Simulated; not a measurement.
# X-ray emission from the valence band of TaSi₂

TaSi₂ in the hexagonal space group P6₂22; a = 4.780 Å and c = 6.564 Å. Calculated with the RPBE functional (a plane-wave cutoff of 420 eV and 12 × 12 × 6 k-points); the density of states was taken on 12 × 12 × 8 k-points. Each emission line was made from the density of states around the emitting atom, broadened by 0.8 eV (Gaussian, full width), by the core hole's lifetime and by 0.03 eV more for each eV of depth, for the lifetime of the hole that is left in the band, without transition matrix elements; energies count from the Fermi level, not from the core level.

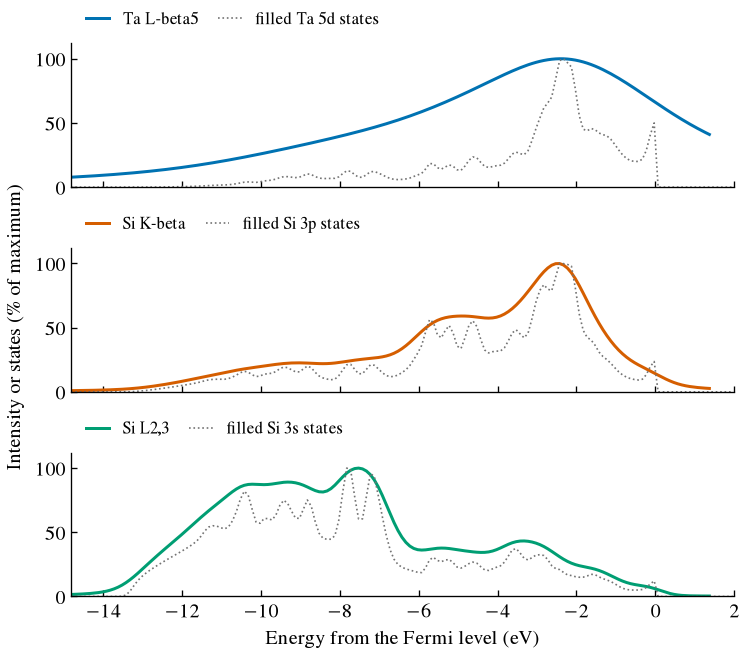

Maxima of at least 15 % of a line's height: Ta L-beta5 at −2.4 eV; Si K-beta at −9.1 eV (23 %), −4.9 eV (59 %) and −2.5 eV (100 %); Si L2,3 at −9.3 eV (89 %), −7.5 eV (100 %), −5.4 eV (38 %) and −3.4 eV (43 %). Each line shows only some of the states around its own atom: Ta L-beta5 the d states of Ta; Si K-beta the p states of Si; Si L2,3 the s and d states of Si (this run's projection holds Si 3s alone).

The run has no spin–orbit coupling, which matters for Ta.

Cost of the run (SCF, bands and DOS, RPBE, TaSi2, 9 atoms, k-mesh 12×12×6, cutoff 420 eV, dense mesh 12×12×8): 87 s of wall time on 2 threads of Arm Neoverse V2, shared host.
